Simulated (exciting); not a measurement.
Bi2O3, space group P-3m1, O K edge of atom 3, with 6 Bi at 2.65 Å (octahedral, site symmetry -3m); the tensor is averaged over the atoms equivalent by symmetry. Method: exciting, all-electron LAPW+lo, LDA, exchange and screened direct term (singlet BSE), 4×4×3 shifted k points, 27 conduction bands, |G+q| up to 3 bohr⁻¹, full RPA screening with nempty = 54, Lorentzian half width 0.45 eV.

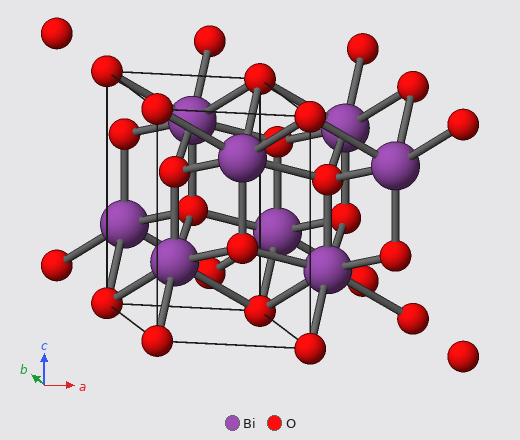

The structure (bismuth purple, oxygen red). Bonds to atoms that aren't drawn are left out. 2×2×1 cells are drawn. Some periodic images of atoms are drawn too.

```
Bi O
1.0
     3.85352    0.00000    0.00000
    -1.92676    3.33725    0.00000
     0.00000    0.00000    5.92726
Bi O
2 3
Direct
  0.33333 0.66667 0.24352
  0.66667 0.33333 0.75648
  0.00000 0.00000 0.00000
  0.33333 0.66667 0.63152
  0.66667 0.33333 0.36848
```

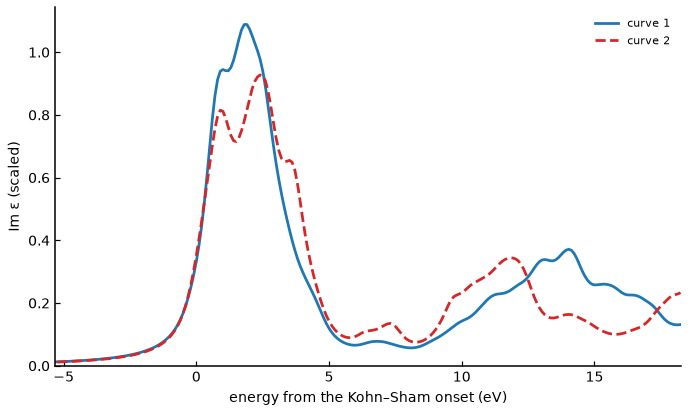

Energy from the Kohn–Sham onset, core level to the lowest empty state found on the meshes used; scaled to the maximum of the polarisation mean.

Question: The curves are the diagonal elements of Im ε for ε ∥ c and ⊥ c. Which is which?

Curve 1: ε ⊥ c, maxima 1.9 eV (1.09) and 14.0 eV (0.37). Curve 2: ε ∥ c, maxima 0.9 eV (0.82), 2.4 eV (0.93) and 11.8 eV (0.34); 2 lower ones aren't listed. A K edge probes the empty p states along ε, which follow the bonds' lengths and directions.

Measured cost of the runs behind these results (exciting, LDA, LAPW, Bi2O3, 5 atoms, k-mesh 4×4×3), all on 2 MPI ranks of Arm Neoverse V2, shared host:

| run | empty bands | wall time |
| --- | --- | --- |
| SCF | – | 38 s |
| core-level BSE, from stored matrix elements | 27 | 14 min |

Each time is that of one step. Some steps read the files of earlier runs, which need not all be listed here.

[Banner, clock and machine lines of the logs are left out without a mark of their own.]

[Logs are printed without paths, hosts, clocks, repeated set-up lines and the standing remarks that a program may print on its own settings, such as how far it seeks lower states.]

[Hosts, paths, dates, database ids (printed as entryN), source tags and the programs' standing remarks are cut or masked in the printed files.]
